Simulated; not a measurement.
# The hydrogen interstitial H_i (bond centre, by Br) in LiBr (Fm-3m) at charge +1, part 2 of 2

One charge state (+1) of a hydrogen interstitial in LiBr (Fm-3m), run in a cell of 90 host atoms with 1 H put in.

Plane-wave PAW DFT, PBE; relaxation and single points of a defect supercell at fixed charge in a uniform background.

So far. Step 2 (Relaxation, PBE): Among the atoms that came to bonding distance: Br18–H91 1.72 Å (from 3.08).

## Step 3: Single point

Level of this step: plane-wave PAW DFT, PBE; single point of a charged defect supercell on the structure relaxed with PBE.

This run also reports how far each state near the gap is spread.

The input, qp1.point/input.yaml:

```yaml
crystal:
  checkpoint: "../qp1.relax_smeared.run"
  host: checkpoint
total_charge: 1
basis:
  ecutwfc: 420
  xc_grid: 2
hamiltonian:
  xc: pbe
kpoints:
  mp_grid: { grid: [1, 1, 1] }
scf:
  occupations: { method: fermi_dirac, width: 0.01 }
  max_iter: 100
output:
  forces: true
  eigenvalues: true
  charged_corrections:
    epsilon: 3.56
    static_epsilon: 12.63
    defect_position: [0.416667, 0.583333, 0.55]
  eigenstates: { localisation: true }
  populations: true
  band_densities: [{ bands: [v1, v1] }, { bands: [c1, c1] }]
  write_density: true
  write_potential: true
  volumetric_format: npy
checkpoint:
  read: "../qp1.relax_smeared.run"
  write: "../qp1.point.run"
  compress: false
  write_wavefunctions: false
  write_every: 100000
```

Command:

```console
$ dft run input.yaml --threads 4 --pin off --max-ram 7536MiB --backend cpu --events-out ev --progress --plain --runs-dir out
```

Numbers of over 12 decimals in the logs are rounded to 6 here.

Output:

```text
[...]
crystal.checkpoint: the structure is that of <dir>, a `relax` run, at its step 17: its result, under pbe at a charge of 1 e; 91 atoms read, 0 with a starting moment; crystal.structure_sha256 for this input is
[...]
Crystal: 91 atoms, lattice volume = 1880.800 Å³
Basis set: ecut = 420 eV, 36763 PW (Γ), exchange–correlation on 160×160×270 points (8 copies of the dense FFT grid, shifted against one another)
Bands: 316, of which v1, the nominal top of the filled ones, is band 225 counted from 1 (224 counted from 0)
Symmetry: 1 space group operations
[...]
k-points: 1
[...]
SCF iter   1: F=—  HF=-134610.050364 eV  |F-HF|=—  |Δ(HF+E_count)|=         —  Δρ=1.03e-6  dr2=2.07e-8  ethr=1.46e-11  ⟨swp⟩=6.0  Hψ=756  notcnv=0
[...]
SCF iter   2: F=-134610.050364 eV  HF=-134610.050364 eV  |F-HF|=7.89e-9  |Δ(HF+E_count)|=   1.16e-8  Δρ=6.06e-7  dr2=6.93e-9  ethr=4.60e-12  ⟨swp⟩=8.0  Hψ=1489  notcnv=0
SCF 1 converged in 2 iterations: F = -134610.050364 eV  dr2 = 6.93e-9
[...]
SCF converged after 2 iterations
Free energy (F): -134610.050364 eV
[...]
Internal energy: -134610.050364 eV  (E = F + TS)
E sigma→0 (E₀):  -134610.050364 eV
Fermi energy:    4.369523 eV
[...]
--- Forces (eV/Å), atoms counted from 1 ---
  atom   1  Li    -0.00009816    -0.00000126     0.00014846
  atom   2  Br    -0.00013651     0.00013106    -0.00005864
  [... 15 atoms left out ...]
  atom  18  Br    -0.00159482     0.00166440     0.00127387
  [... 7 atoms left out ...]
  atom  26  Br     0.00032856    -0.00097538     0.00075938
  [... 19 atoms left out ...]
  atom  46  Br     0.00290626    -0.00188553    -0.00297361
  [... 1 atom left out ...]
  atom  48  Br     0.00140306     0.00092422    -0.00037550
  [... 6 atoms left out ...]
  atom  55  Li     0.00063096     0.00106052    -0.00027746
  atom  56  Br     0.00005101    -0.00039795     0.00013786
  atom  57  Li     0.00012307     0.00003912     0.00031071
  [... 19 atoms left out ...]
  atom  77  Li     0.00026118    -0.00068755     0.00011414
  [... 7 atoms left out ...]
  atom  85  Li     0.00032807     0.00045742    -0.00050573
  [... 5 atoms left out ...]
  atom  91  H     -0.00009509     0.00099774    -0.00034944
  max |Σ_I F_I| component: 1.04e-4 eV/Å
--- Charged-cell corrections in eV (Makov–Payne, q = +1.000 e, ε = 3.560 of the electrons, 12.630 with the ions) ---
[...]
E_corr1          = +0.444448  (monopole, q²α_M/2εL)
  F Makov-Payne    = n/a  (the rows are of the electrons' constant alone; dft place-levels tells what screens the charge)
[...]
--- Band table (eV) ---
[...]
--- Löwdin populations: 91 sites ---
  site symbol       q [e]
     0     Li      2.3743
     1     Br      7.5564
  [... 15 atoms left out ...]
    17     Br      7.2719
  [... 7 atoms left out ...]
    25     Br      7.5597
  [... 19 atoms left out ...]
    45     Br      7.2691
  [... 1 atom left out ...]
    47     Br      7.5597
  [... 6 atoms left out ...]
    54     Li      2.3780
    55     Br      7.5534
    56     Li      2.3703
  [... 19 atoms left out ...]
    76     Li      2.3784
  [... 7 atoms left out ...]
    84     Li      2.3742
  [... 5 atoms left out ...]
    90      H      0.9061
  spilling = 0.006126 (of n_electrons = 450.000000)
--- Band densities, each state counted as filled ---
  window                                       electrons  max residual (eV)  cut levels
  bands: [v1, v1]                               2.000000             3.3e-9           0
  bands: [c1, c1]                               2.000000             2.5e-5           0
```

Elapsed: 7.2 s, on 4 threads of Intel Xeon 6975P-C (Granite Rapids), shared host; peak memory 2.1 GiB; 26 s of CPU time.

From eigenstates.tsv, first k-point; energies on the run's zero. The participation number counts the atoms that a state is spread over, of 91; bands count from 0.

```tsv
spin	band	energy (eV)	occupation	participation	largest share on	share
both	219	1.936	2.00	31.7	Br86	0.05
both	220	1.936	2.00	28.1	Br54	0.05
both	221	1.946	2.00	32.2	Br14	0.05
both	222	2.024	2.00	49.9	Br52	0.03
both	223	2.041	2.00	44.1	Br72	0.04
both	224	2.043	2.00	47.2	Br52	0.03
both	225	6.690	0.00	14.0	H91	0.16
both	226	7.147	0.00	38.6	H91	0.09
both	227	7.749	0.00	54.3	Li27	0.03
both	228	7.777	0.00	75.4	Li71	0.02
both	229	7.880	0.00	69.5	Li37	0.03
```

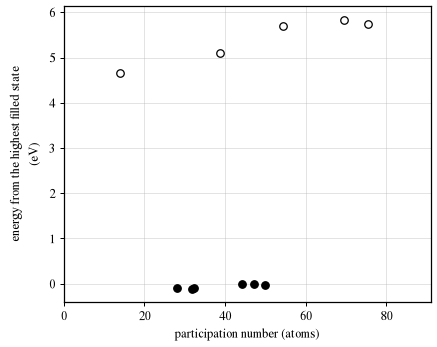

States next to the filling edge at the first k-point: energy against spread. Filled marks are occupied, open marks empty.

Under PBE at the zone centre alone, the highest filled state is spread over 47 of 91 atoms, and the lowest empty one, 4.65 eV above it, is spread over 14 of 91 atoms.

Löwdin populations of the atoms near the centre, and their excess over far atoms of the same element, which can also hold differences between inequivalent host sites (the log counts sites from 0):

```tsv
atom	distance from the centre (Å)	electrons	excess
Br46	1.22	7.269	-0.287
H91	1.36	0.906	-
Li57	1.71	2.370	-0.004
Br18	2.84	7.272	-0.284
Br48	3.08	7.560	0.004
Br26	3.09	7.560	0.004
Br56	3.15	7.553	-0.003
Li77	3.18	2.378	0.004
```

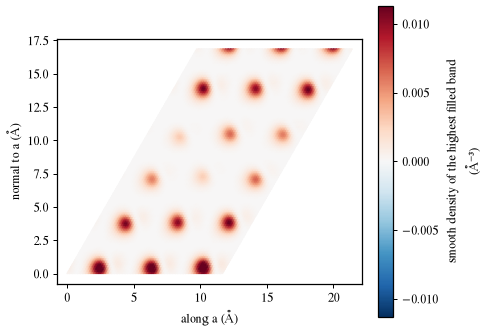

Smooth density of the highest filled band in the ac plane at fractional y = 0.583, through the centre.

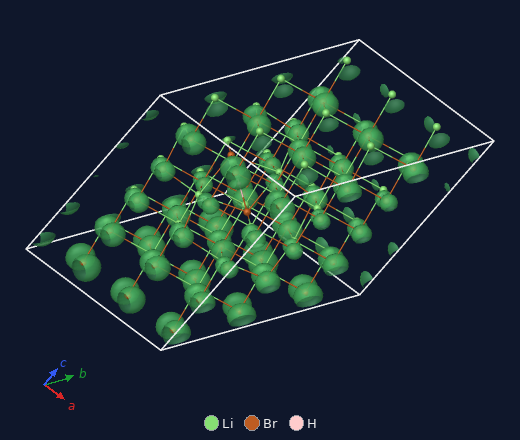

Surface of smooth density of the highest filled band = 0.006 Å⁻³, which holds about 50 % of the integral of its size. H lies hidden behind other atoms in this view.

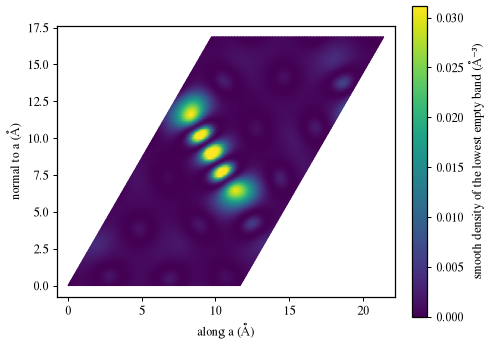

Smooth density of the lowest empty band in the ac plane at fractional y = 0.583, through the centre.

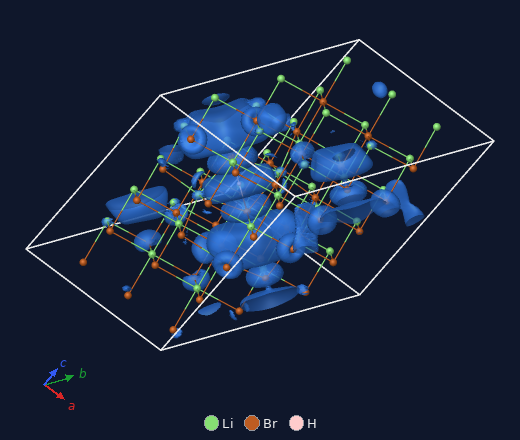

Surface of smooth density of the lowest empty band = 0.0015 Å⁻³, which holds about 70 % of the integral of its size. H lies hidden behind other atoms in this view.

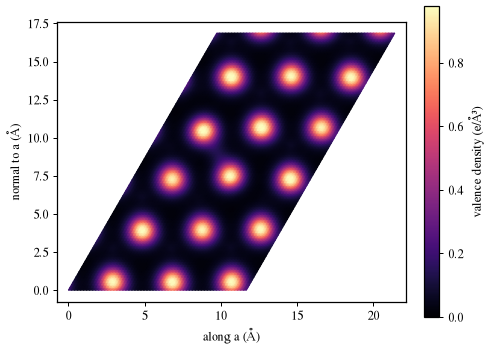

Valence density in the ac plane at fractional y = 0.583, through the centre. It is the smooth field of the valence electrons, not physical close to the nuclei.

From the caveats of place-levels on the PBE run of this state at the zone centre alone, each cut to its opening words:

- charge +1: it parts from the run at its places by a charge that spreads by about 3.6 Å along one vector (1.7 Å or more is wide), by its potential at epsilon 3.56, taken [...]
- charge +1: its only k-point is the zone centre, where a defect's energies can be off by tenths of an eV or more
- charge +1: its displacements don't fall off away from the defect: farther atoms stand 0.032 Å off the host's places

## Step 4: Results

* charge: +1
* total moment: none, the run has no spin polarisation
* energy gained in the first finished relaxation of this state as set up: 2.23 eV, from the start as set up
* largest displacement from the places given at the start: 1.36 Å
* neighbours of H91: Br 1.71, Br 1.72, Li 2.37, Li 2.37, Br 3.38, Br 3.39, Br 3.39, Br 3.39 Å
* highest filled state at the first k-point: spread over 47 of 91 atoms
* lowest empty state at the first k-point: 4.65 eV above it, spread over 14 of 91 atoms

In words: At charge +1 the cell relaxes by 2.23 eV from its start (a figure that depends in part on that start) in its first finished relaxation; after the last one (PBE) atoms stand up to 1.36 Å from the places given at the start; at the first k-point the highest filled state is spread over 47 of 91 atoms and the lowest empty one lies 4.65 eV above it. place-levels (PBE) holds charge +1 at 0 μB. The energy fell by 2.230 eV from the randomly displaced start; against the sites as typed, H91 ends farthest off, by 1.36 Å, once the mean shift is taken out. H91 ends 1.36 Å from where it was put, so the defect's name tells the start alone. Against a neutral run at the same places, place-levels reads the difference in charge as wide (3.59 Å where it is widest against the cell, wide from 1.65 Å); the carrier so read can be that of either run. What this leaves open: sampling at the zone centre alone can move energies of charged and open-shell states by tenths of an eV or more in cells of this size; PBE makes the gap too small and tends to spread out bound carriers.

[Logs are printed without paths, hosts, clocks, repeated set-up lines and the standing remarks that a program may print on its own settings, such as how far it seeks lower states.]

[Hosts, paths, dates, database ids (printed as entryN), source tags and the programs' standing remarks are cut or masked in the printed files.]

[A defect's name tells the site on which it was built; relaxed atoms can leave that site.]

[For some hosts the program warned that the k-mesh of the response run may be too coarse for force constants and the static dielectric constant; such warnings are not shown here.]
